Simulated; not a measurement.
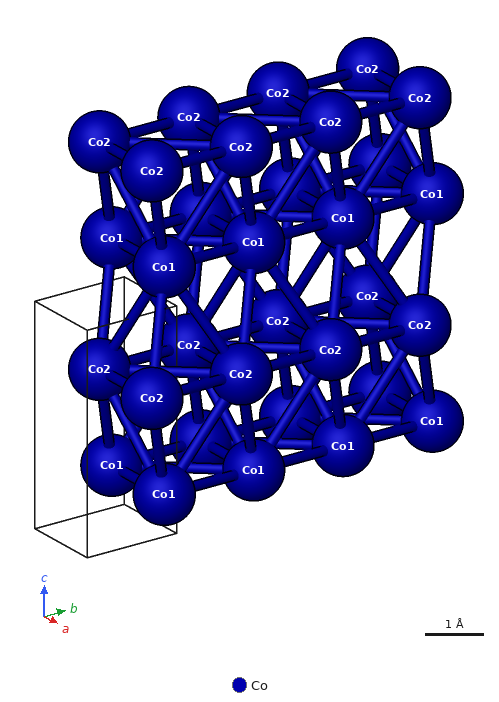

The input geometry (ball-and-stick view of the cell of the calculation, repeated 2 × 4 × 2, seen slightly off an axis; atoms are numbered from 1 in the order of the input).

## Single-point calculation of Co

System: Co (P6₃/mmc, 2 atoms in the cell).
Method: DFT r2SCAN, scalar-relativistic, plane waves, PAW, spin-polarised.

The structure derives from a Materials Project entry. Figures and captions count atoms from 1; the log counts them from 0 in places.

Log
```
Engine: dft, x86_64-unknown-linux-gnu
Pseudopotentials: kind: paw
Pseudopotential: Co, paw, valence charge 17, recommended cutoff 500 eV (meta_gga), Co.paw
Functional definition: r2SCAN
  parameter k0 = 0.174
  parameter k1 = 0.065
  parameter a1 = 4.9479
  exchange = r2scan_x(k0 = k0, k1 = k1, a1 = a1)
  correlation = r2scan_c
Crystal: 2 atoms, lattice volume = 21.280 Å³
Basis set: ecut = 500 eV, 549 PW (Γ), exchange–correlation on 80×80×120 points (64 copies of the dense FFT grid, shifted against one another)
Bands: 24, of which v1, the nominal top of the filled ones, is band 17 counted from 1 (16 counted from 0)
Symmetry: 24 space group operations
Space group: P63/mmc (ITA 194), of the structure as read, at distance tolerance 2.8e-5 Å
Magnetic group: BNS 194.263 (UNI 1493), of the structure as read, at distance tolerance 2.8e-5 Å
k-points: 57 of 576
Non-local potential: Co, projectors of the file, l = 0: 3, l = 1: 2, l = 2: 3, l = 3: 1
PAW form: soft (Blöchl's): semilocal exchange-correlation on the pseudo side does not see the compensation charge
PAW frozen core: Co, regenerated for the run's functional (the file was generated under x = pbe(κ = 0.804, μ = 0.2195149727645171), c = pbe(β = 0.06672455060314922))
PAW one-centre angular grid: Co, 590 points (default); XC on 160 Gauss nodes
Initial density: superposition of atomic densities (chi_scale 0.1, normalization cell)
Starting moments: Σ|m| = 6 μB on 2 of 2 sites
Initial wavefunctions: pseudopotential atomic-orbital guess
Functional: x = r2scan, c = r2scan; τ floored in thin density (d = 2e-4 eV/Å³)
iter 1 solved again at ethr=1.23e-3 eV; its pass at ethr=3.10e-3 eV (dr2=4.17e-1 eV) is discarded
SCF iter   1: F=-10262.639156 eV  HF=-10262.336966 eV  |F-HF|=3.02e-1  |Δ(HF+E_count)|=         —  Δρ=9.67e-2 (↑9.67e-2 ↓5.39e-2)  dr2=4.16e-1  dr2_τ=3.78e-2  dr2_m=1.04e0  M=4.139 μB ∫|m|=4.405 μB  β_m=0.97  ethr=1.23e-3  ⟨swp⟩=1.0  Hψ=14776  notcnv=0
Mixer restart at iter 1: flushing history
preconditioner: auto → none  [metal: Δε(μ)=0.061 eV  Ē_g=11.995 eV  σ=0.100 eV  W_gap=0.33  n_scr=8 (ndim 8)  ℏωp=34.2 eV  f_vac=0.000  D(μ)=1.35/eV (n_scr^D=22)  sad-step TF]
spin-set hold released at iteration 1 (the charge has settled, or the pull on large starting moments outlasts its swing): the magnetisation degrees of freedom join the quasi-Newton model from the next iteration; the mixer history was flushed
SCF iter   2: F=-10263.008724 eV  HF=-10262.806554 eV  |F-HF|=2.02e-1  |Δ(HF+E_count)|=   4.70e-1  Δρ=2.23e-2 (↑2.23e-2 ↓1.67e-2)  dr2=2.75e-2  dr2_τ=4.91e-3  dr2_m=6.67e-2  M=3.683 μB ∫|m|=4.297 μB  β_m=1.20  ethr=1.22e-3  ⟨swp⟩=2.0  Hψ=4541  notcnv=0  κ⁻¹=1.0e0(r=1)
SCF iter   3: F=-10263.046313 eV  HF=-10262.928760 eV  |F-HF|=1.18e-1  |Δ(HF+E_count)|=   1.22e-1  Δρ=3.96e-3 (↑3.96e-3 ↓3.47e-3)  dr2=6.02e-3  dr2_τ=2.28e-4  dr2_m=4.00e-4  M=3.511 μB ∫|m|=4.279 μB  β_m=1.20  ethr=8.08e-5  ⟨swp⟩=2.0  Hψ=5366  notcnv=0  defer=47  κ⁻¹=1.3e-2(r=2)
SCF iter   4: F=-10263.055284 eV  HF=-10262.992262 eV  |F-HF|=6.30e-2  |Δ(HF+E_count)|=   6.35e-2  Δρ=3.24e-3 (↑2.71e-3 ↓3.24e-3)  dr2=1.98e-3  dr2_τ=8.33e-5  dr2_m=6.75e-4  M=3.500 μB ∫|m|=4.248 μB  β_m=1.20  ethr=1.77e-5  ⟨swp⟩=2.0  Hψ=5679  notcnv=0  defer=64  κ⁻¹=1.7e-3(r=3)
SCF iter   5: F=-10263.062708 eV  HF=-10263.039160 eV  |F-HF|=2.35e-2  |Δ(HF+E_count)|=   4.69e-2  Δρ=3.18e-3 (↑1.45e-3 ↓3.18e-3)  dr2=7.27e-4  dr2_τ=2.98e-5  dr2_m=7.21e-4  M=3.484 μB ∫|m|=4.197 μB  β_m=1.20  ethr=5.84e-6  ⟨swp⟩=2.0  Hψ=5578  notcnv=0  defer=67  κ⁻¹=1.3e-4(r=4)
SCF iter   6: F=-10263.065942 eV  HF=-10263.059601 eV  |F-HF|=6.34e-3  |Δ(HF+E_count)|=   2.04e-2  Δρ=1.13e-3 (↑1.13e-3 ↓5.84e-4)  dr2=2.21e-4  dr2_τ=6.04e-6  dr2_m=4.25e-5  M=3.471 μB ∫|m|=4.152 μB  β_m=1.20  ethr=2.14e-6  ⟨swp⟩=2.0  Hψ=5316  notcnv=0  defer=67  κ⁻¹=4.4e-5(r=5)
SCF iter   7: F=-10263.066608 eV  HF=-10263.065190 eV  |F-HF|=1.42e-3  |Δ(HF+E_count)|=   5.59e-3  Δρ=1.23e-3 (↑1.97e-4 ↓1.23e-3)  dr2=2.06e-4  dr2_τ=9.79e-7  dr2_m=6.95e-5  M=3.468 μB ∫|m|=4.131 μB  β_m=1.20  ethr=6.50e-7  ⟨swp⟩=2.0  Hψ=5075  notcnv=0  defer=67  κ⁻¹=1.0e-5(r=6)
SCF iter   8: F=-10263.066791 eV  HF=-10263.066569 eV  |F-HF|=2.22e-4  |Δ(HF+E_count)|=   1.38e-3  Δρ=2.06e-4 (↑1.59e-4 ↓2.06e-4)  dr2=1.99e-6  dr2_τ=1.40e-7  dr2_m=5.61e-6  M=3.467 μB ∫|m|=4.119 μB  β_m=1.20  ethr=6.07e-7  ⟨swp⟩=2.0  Hψ=4702  notcnv=0  defer=67  κ⁻¹=3.3e-6(r=7)
SCF iter   9: F=-10263.066798 eV  HF=-10263.066663 eV  |F-HF|=1.35e-4  |Δ(HF+E_count)|=   9.41e-5  Δρ=1.86e-4 (↑4.09e-5 ↓1.86e-4)  dr2=5.53e-6  dr2_τ=3.07e-8  dr2_m=1.65e-6  M=3.467 μB ∫|m|=4.118 μB  β_m=1.20  ethr=5.86e-9  ⟨swp⟩=2.0  Hψ=4587  notcnv=0  defer=67  κ⁻¹=2.4e-7(r=8)
SCF iter  10: F=-10263.066815 eV  HF=-10263.066791 eV  |F-HF|=2.42e-5  |Δ(HF+E_count)|=   1.28e-4  Δρ=9.50e-5 (↑5.56e-5 ↓9.50e-5)  dr2=3.92e-7  dr2_τ=4.74e-9  dr2_m=1.06e-6  M=3.466 μB ∫|m|=4.114 μB  β_m=1.20  ethr=5.86e-9  ⟨swp⟩=2.3  Hψ=4632  notcnv=0  defer=67  κ⁻¹=6.9e-7(r=8)
SCF iter  11: F=-10263.066818 eV  HF=-10263.066815 eV  |F-HF|=3.62e-6  |Δ(HF+E_count)|=   2.38e-5  Δρ=2.48e-5 (↑2.48e-5 ↓8.76e-6)  dr2=6.50e-8  dr2_τ=1.67e-9  dr2_m=2.63e-8  M=3.466 μB ∫|m|=4.112 μB  β_m=1.20  ethr=2.94e-10  ⟨swp⟩=8.2  Hψ=13590  notcnv=0  κ⁻¹=2.1e-6(r=8)
SCF iter  12: F=-10263.066819 eV  HF=-10263.066817 eV  |F-HF|=1.55e-6  |Δ(HF+E_count)|=   2.42e-6  Δρ=1.36e-5 (↑9.47e-6 ↓1.36e-5)  dr2=8.42e-9  dr2_τ=3.31e-10  dr2_m=1.99e-8  M=3.466 μB ∫|m|=4.112 μB  β_m=1.20  ethr=1.91e-10  ⟨swp⟩=5.2  Hψ=11236  notcnv=0  κ⁻¹=1.7e-6(r=8)
SCF iter  13: F=-10263.066819 eV  HF=-10263.066819 eV  |F-HF|=1.98e-8  |Δ(HF+E_count)|=   1.78e-6  Δρ=3.75e-6 (↑3.70e-6 ↓3.75e-6)  dr2=1.73e-9  dr2_τ=1.04e-10  dr2_m=5.04e-10  M=3.466 μB ∫|m|=4.111 μB  ethr=2.48e-11  ⟨swp⟩=5.6  Hψ=11743  notcnv=0
SCF 1 converged in 13 iterations: F = -10263.066819 eV  dr2 = 1.73e-9
  greatest PAW one-centre occupation: 1.004 electrons in one spin orbital (limit 2), on the Co atom at site 1 (counted from 0), in its partial waves of l = 1
```

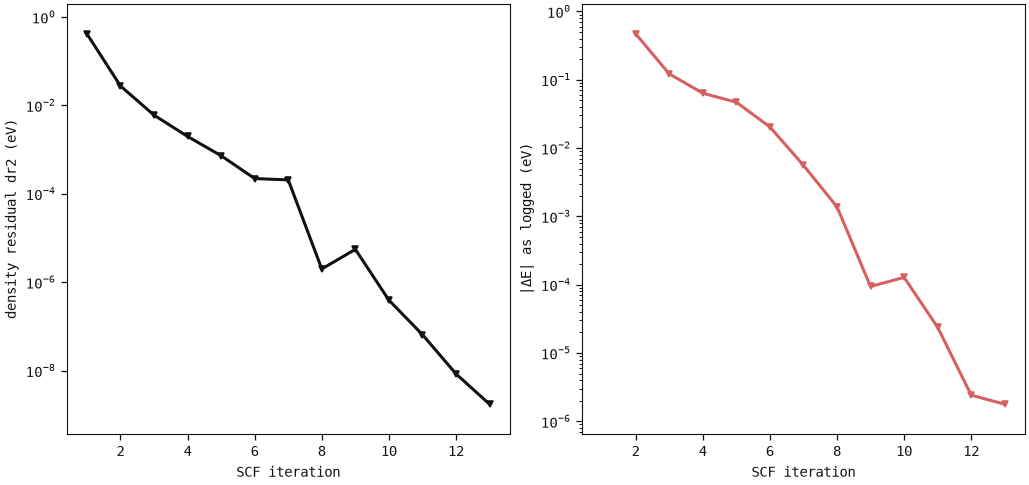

Convergence of the self-consistent field: density residual dr2 and size of the energy change against the SCF iteration. The residual comes down, with one marked jump up, by a factor of about 3, at step 9.

```
this state was not tested for a lower state beside it, because the mixer in use, unlike msr1, does not test its closes by its own steps (another_mixer; see scf.mixing.algorithm and scf.lower_state_search)
SCF converged after 13 iterations
Magnetization: 3.4661 μB (18.7331 up, 15.2669 down)
Absolute magnetization: 4.1154 μB (∫|ρ↑−ρ↓|, with the PAW one-centre terms)
Spin contamination: 0.1400 ħ² per cell (⟨S²⟩ above its minimum at these occupations)
Per-site moments (μB) at R_I (Å): [(1.8743366750334851, 1.0170720792847974), (1.874336675033485, 1.0170720792847974)]
Free energy (F): -10263.066819 eV
Harris-Foulkes:  -10263.066819 eV  (|F-HF|=1.98e-8)
Internal energy: -10263.058143 eV  (E = F + TS)
E sigma→0 (E₀):  -10263.062481 eV
Entropy (-TS):   -0.008676 eV (-4.338 meV/atom)
Fermi energy:    19.188320 eV
--- Per-component energies (eV) ---
  E_band       = -524.233899
  E_kinetic    = 909.150940
  E_local      = -5612.056840  (includes V_loc(G=0)·N_el)
  E_nonlocal   = 912.008559
  E_hartree    = 2356.152303
  E_xc         = -315.683846
  E_vxc        = -460.522254  (∫ρ·V_xc dr)
  E_paw        = -3047.485869  (= ΣΔE_a)
  E_vpaw       = -1014.613650  (= ΣTr[D̂ρ^β])
  E_aug_tail   = 0.000074  (compensation charges beyond the density's cutoff)
  E_vtau       = 29.492367  (kinetic-family band-sum trace: ∫τ·v_τ [+ j·A + Jᵃ·Aᵃ] dr)
  E_ewald      = -5464.553052
  E_core_change = -0.590412  (= ΣΔE_core)
  E_smearing   = -0.008676  (= −TS)
  E_closure    = 0.000000  (closes the sum)
  Σ components = -10263.066819   (vs F -10263.066819, Δ=0.00e0)
--- Forces (eV/Å), atoms counted from 1 ---
  atom   1  Co     0.00000000     0.00000000     0.00000000
  atom   2  Co     0.00000000    -0.00000000     0.00000000
  max |Σ_I F_I| component: 0.00e0 eV/Å
--- Stress (GPa, compression-positive) ---
       -0.801853       0.000000       0.000000
        0.000000      -0.801853       0.000000
        0.000000       0.000000      -0.472704
  P = ⅓ Tr σ = -0.6921 GPa (-6.921 kbar)
--- Band table (eV; the first three rows and the last of 114) ---
  k-point 0 ↑: bands = ["-81.1803", "-81.1226", "-43.1393", "-42.8268", "-42.8268", "-42.7955", "-42.7778", "-42.7778", "9.6199", "13.2873", "15.7525", "15.8034", "15.8034", "16.1140", "16.1140", "16.4637", "16.4637", "17.5786", "17.5786", "18.8016", "25.4108", "41.8633", "44.5422", "44.5422"]
  k-point 1 ↑: bands = ["-81.1718", "-81.1310", "-43.0896", "-42.8465", "-42.8196", "-42.8196", "-42.7850", "-42.7850", "10.2649", "13.1505", "15.6114", "15.6984", "15.6984", "15.9638", "15.9638", "16.7840", "16.7840", "16.8595", "17.5283", "17.5283", "28.6246", "40.6174", "42.2210", "44.0042"]
  k-point 2 ↑: bands = ["-81.1514", "-81.1514", "-42.9687", "-42.9687", "-42.8023", "-42.8023", "-42.8023", "-42.8023", "11.9260", "11.9260", "15.5089", "15.5089", "15.7335", "15.7335", "15.7335", "15.7335", "17.2612", "17.2612", "17.2612", "17.2612", "34.4373", "34.4373", "42.6176", "42.6176"]
  k-point 56 ↓: bands = ["-78.0926", "-78.0926", "-40.0988", "-40.0988", "-40.0180", "-40.0180", "-39.8513", "-39.8513", "16.2550", "16.2550", "16.4566", "16.4566", "17.1299", "17.1299", "19.1205", "19.1205", "20.5072", "20.5072", "25.6230", "25.6230", "27.4054", "27.4054", "29.9919", "29.9919"]
--- Löwdin populations: 2 sites ---
  site symbol       q [e]    m [muB]
     0     Co     16.7605     1.8465
     1     Co     16.7605     1.8465
  spilling = 0.014090 (of n_electrons = 34.000000)
```

File populations.tsv
```
# site	symbol	l	j	q_up	q_dn
# orbitals = lowdin
# n_electrons = 34.000000
# spilling = 0.014090
0	Co	0_3S	-	0.993195	0.993648
0	Co	0_4S	-	0.460462	0.515964
0	Co	1_3P	-	2.998786	2.998760
0	Co	2_3D	-	4.851036	2.948626
1	Co	0_3S	-	0.993195	0.993648
1	Co	0_4S	-	0.460462	0.515964
1	Co	1_3P	-	2.998786	2.998760
1	Co	2_3D	-	4.851036	2.948626
```

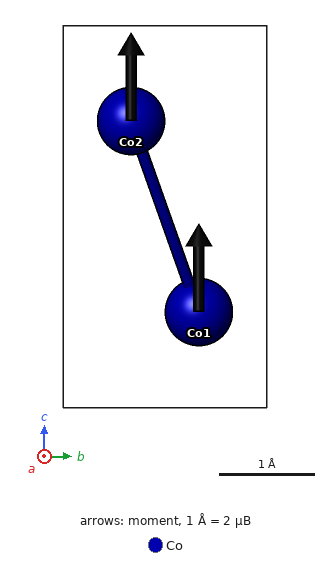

Magnetic moments of the sites as black arrows (ball-and-stick view of the cell of the calculation, along the a axis; atoms are numbered from 1 in the order of the input); small moments hardly show. The run is collinear, so the axis drawn is arbitrary. Site moments: Co1, Co2 (1.87 μB). They are counted near the atoms and needn't add up to the moment of the cell.

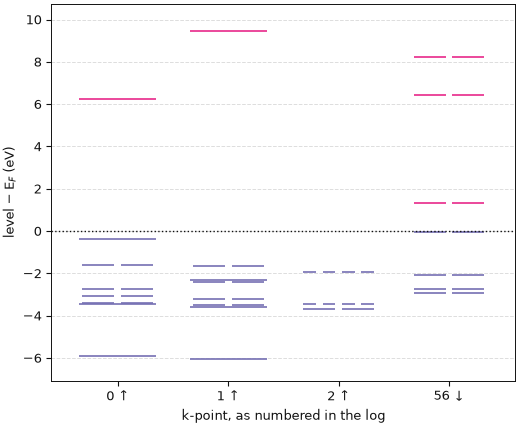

Kohn–Sham levels near the Fermi level (dotted) at the few k-points that the log prints; levels within 0.02 eV of each other stand side by side. The system is metallic on the full mesh.

This output came from the following input.

The input
```yaml
crystal:
  lattice:
    - [2.4719999, 0.0, 0.0]
    - [-1.23599995, 2.14081471, 0.0]
    - [0.0, 0.0, 4.02114408]
  atoms:
    - { symbol: Co, position: [0.33333333, 0.66666667, 0.25], spin: 3.0 }
    - { symbol: Co, position: [0.66666667, 0.33333333, 0.75], spin: 3.0 }
basis:
  ecutwfc: 500
kpoints:
  mp_grid: { grid: [12, 12, 4] }
hamiltonian:
  xc: r2scan
scf:
  occupations: { method: gaussian, width: 0.1 }
  lower_state_search: "off"
output:
  forces: true
  stress: true
  eigenvalues: true
  populations: true
magnetization:
  spin_polarized: true
```

Command:
```bash
dft run input.yaml --threads 8 --pin off --max-ram 20480MiB --backend cpu --events-out ev --progress --plain --runs-dir out
```

Results in brief

```tsv
quantity	value
outcome	converged
space group (tolerance 0.01 Å)	P6₃/mmc (194)
electrons treated	34
free energy	−10263.0668 eV
Fermi energy	19.188 eV
gap on the k-point mesh	none (metallic)
net moment of the cell	3.47 μB
integrated absolute moment	4.12 μB
pressure	−0.69 GPa
largest force (length of the vector)	under 0.001 eV/Å
hardware	8 threads of AMD EPYC (Zen 5), 32 GiB of memory available, shared host
wall time	1.1 s (CPU time 6.6 s)
peak memory	0.46 GiB
```

The electronic state found may not be the lowest one. Warnings of the run: the state was not tested for a lower one.
